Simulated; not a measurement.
# Al2Pd (Fm-3m): all-electron LAPW single point

A script is to give an all-electron LAPW single point; the system is Al2Pd (Fm-3m).

All numbers are computed with an electronic-structure code through its Python package. Level of theory: DFT PBEsol, all-electron LAPW.

### Step 1. The system

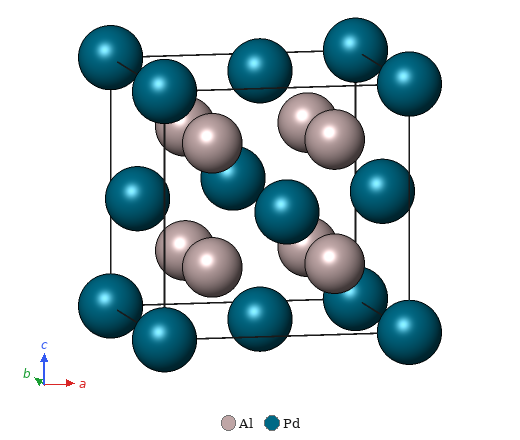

The structure that the script starts from, seen slightly off an axis (aluminium light grey, palladium blue). The cell is the conventional one. Atoms on cell faces are repeated.

No structure file is read: the coordinates are typed or built in the script.

### Step 2. The script

lapw_al2pd.py reads:

```python
"""All-electron LAPW single point of Al2Pd."""

from collections import Counter
from pathlib import Path
import warnings

import dft as az
import numpy as np

OCCUPATIONS = "Fermi-Dirac"
SMEARING_WIDTH = 0.05
FUNCTIONAL = "PBEsol"
MAX_ITERATIONS = 80
KMESH = (4, 4, 4)

warnings.simplefilter("ignore", az.DeckWarning)

al2pd = (
    az.Lattice.of((0.0, 2.9495, 2.9495), (2.9495, 0.0, 2.9495), (2.9495, 2.9495, 0.0))
    .atom("Al", (0.25, 0.25, 0.25))
    .atom("Al", (0.75, 0.75, 0.75))
    .atom("Pd", (0.0, 0.0, 0.0))
)

calc = (
    al2pd.calculation()
    .occupations(OCCUPATIONS, width=SMEARING_WIDTH)  # smearing steadies the SCF of a metal
    .functional(FUNCTIONAL)  # level of theory
    .scf(max_iterations=MAX_ITERATIONS)
    .kpoints(mesh=KMESH)  # sampling of the Brillouin zone
    .pseudopotentials("all_electron", lapw=True, basis_error=0.0005)
    .band_table()  # levels at the mesh points
)
done = calc.run()
summary = done.report

print("%-22s %14.5f eV" % ("F = E - TS", summary["free_energy_ev"]))
print("%-22s %14.5f eV" % ("E", summary["internal_energy_ev"]))
print("%-22s %14.5f eV" % ("Harris-Foulkes", summary["harris_foulkes_ev"]))
print("%-22s %14.5f eV" % ("Fermi level", summary["fermi_energy_ev"]))

lines = ["| quantity | value |", "|---|---|"]
lines.append(f"| free energy per atom | {summary['free_energy_ev'] / len(done.lattice.sites):.4f} eV |")
lines.append(f"| Fermi level | {summary['fermi_energy_ev']:.3f} eV |")
lines.append(f"| volume per atom | {summary['setup']['cell_volume_ang3'] / len(done.lattice.sites):.3f} A^3 |")
lines.append(f"| valence electrons | {summary['n_electrons']:g} |")
Path("summary.md").write_text("\n".join(lines) + "\n")

table = np.array(summary["eigenvalues_ev"]) - summary["fermi_energy_ev"]
filling = np.array(summary["occupations"])
weights = np.tile(summary["kweights"], len(table) // len(summary["kweights"]))
print("band   lowest  highest (eV from E_F)  electrons")
for band in range(table.shape[1]):
    if table[:, band].max() > -12:
        print(f"{band + 1:4d} {table[:, band].min():8.3f} {table[:, band].max():8.3f} {weights @ filling[:, band]:18.4f}")
print("electrons counted from the table:", round(float(weights @ filling.sum(axis=1)), 5))

told = Counter((n["data"]["severity"], n["data"]["kind"]) for n in done.notices if n["event"] == "notice")
for (severity, kind), count in sorted(told.items()):
    print(f"{severity:8s} {kind} x{count}")

errors = summary["lapw_basis_errors"]
print(f"estimated basis error {1000 * errors['total_ev_per_atom']:.3f} meV/atom, target {1000 * errors['basis_error_target_ev_per_atom']:.3f}")
for sphere in errors["spheres"]:
    print(f"  {sphere['species']:2s} muffin-tin radius {sphere['muffin_tin_radius_ang']:.3f} A, core shells {sphere['core_shells']}")
```

### Step 3. What the engine is handed

The package turns the script's settings into the engine's input:

```yaml
crystal:
  lattice:
    - [0.0, 2.9495, 2.9495]
    - [2.9495, 0.0, 2.9495]
    - [2.9495, 2.9495, 0.0]
  atoms:
    - { symbol: Al, position: [0.25, 0.25, 0.25] }
    - { symbol: Al, position: [0.75, 0.75, 0.75] }
    - { symbol: Pd, position: [0.0, 0.0, 0.0] }
kpoints:
  mp_grid:
    grid: [4, 4, 4]
hamiltonian:
  xc: pbesol
  pseudopotentials:
    kind: all_electron
    lapw:
      basis_error: 0.0005
scf:
  max_iter: 80
  occupations:
    method: fermi_dirac
    width: 0.05
output:
  eigenvalues: true
```

### Step 4. Running it

The run is started by

```bash
python lapw_al2pd.py
```

What it wrote:

```text
F = E - TS              -150431.52573 eV
E                       -150431.50309 eV
Harris-Foulkes          -150431.52573 eV
Fermi level                  11.91970 eV
band   lowest  highest (eV from E_F)  electrons
  18   -9.405   -5.556             2.0000
  19   -5.818   -4.635             2.0000
  20   -5.447   -4.276             2.0000
  21   -4.635   -3.611             2.0000
  22   -3.928   -3.353             2.0000
  23   -3.526   -2.899             2.0000
  24   -3.168    3.360             1.7812
  25   -2.666    4.194             1.4063
  26   -1.270    4.194             0.8125
  27    2.376    5.017             0.0000
  28    3.290    5.733             0.0000
  29    4.573    8.519             0.0000
  30    4.733   10.801             0.0000
electrons counted from the table: 50.0
audit    band_cg_iterations x1
audit    basis_enlarged x1
audit    preconditioner_resolved x1
estimated basis error 0.184 meV/atom, target 0.500
  Al muffin-tin radius 1.152 A, core shells 1
  Pd muffin-tin radius 1.402 A, core shells 5
```

It took 27 s on 1 thread of AMD EPYC, shared host; peak memory 0.37 GiB.

It wrote summary.md:

```text
| quantity | value |
|---|---|
| free energy per atom | -50143.8419 eV |
| Fermi level | 11.920 eV |
| volume per atom | 17.106 A^3 |
| valence electrons | 50 |
```

Lines on the test bed's own set-up are left out of the output.

### Step 5. The run's own record

The report of the run holds:

| item | value |
| --- | --- |
| SCF cycles in all | 9 |
| k-points solved | 8 |
| plane waves | 531 |
| bands | 30 |
| valence electrons | 50 |
| free energy (eV) | -150431.52573 |
| Fermi level (eV) | 11.920 |
| lowest empty less highest filled level on the mesh, by band count (eV) | -5.464 |

### Step 6. Outcome

| quantity | value |
| --- | --- |
| free energy | -150431.5257 eV (-50143.8419 eV/atom) |
| gap on the mesh | none |

**Reading.** Filled and empty levels meet on the mesh: no gap at this level. The computed bands are complete only to about 4.7 eV above the Fermi level. For a metal this mesh is coarse. The zero of the levels is a convention of the potentials, so an absolute Fermi energy is no work function. The structure comes from a database of computed cells and needn't be a stable or known phase. Levels are Kohn-Sham eigenvalues on this mesh, without spin-orbit coupling.
